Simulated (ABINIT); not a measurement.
# BaMg₂Sb₂: electron bands

BaMg₂Sb₂, trigonal, space group P3̄m1 (No. 164); a = 4.770 Å and c = 8.100 Å. The bands below were taken from an LDA calculation by ABINIT (a plane-wave cutoff of 1088 eV). Dots are the computed points. Zero is the top of the valence band.

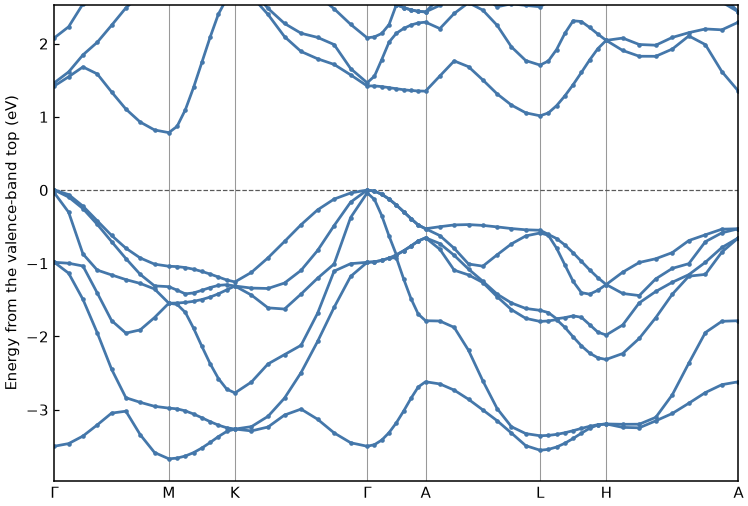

On the lines shown, the highest filled state is at Γ, the lowest empty one at M. The gap between them is 0.78 eV and indirect; the smallest vertical gap is 1.42 eV, at Γ. The top valence bands (6 of them) reach down to −3.7 eV. Spin–orbit coupling is left out; with Sb in the crystal it would split and shift some of these bands, gaps included.

```
point  highest filled (eV)  lowest empty (eV)  difference (eV)
    Γ                 0.00               1.42             1.42
    M                −1.04               0.78             1.82
    K                −1.25               2.65             3.90
    A                −0.53               1.35             1.88
    L                −0.55               1.01             1.56
    H                −1.29               2.04             3.33
```

Some of these levels lie outside the frame of the plot.

Wall times in the study that this comes from, which may hold more runs than are used here (ABINIT, LDA, BaMg2Sb2, 5 atoms, cutoff 40 Ha), all on 4 MPI ranks of Intel Xeon Platinum 8375C at 2.90GHz (Ice Lake), shared host:

| run | k-mesh | wall time |
| --- | --- | --- |
| SCF | 6×6×4 | 3.4 min |
| bands | – | 4.7 min |

Each time is that of one step. Some steps read the files of earlier runs, which need not all be listed here.
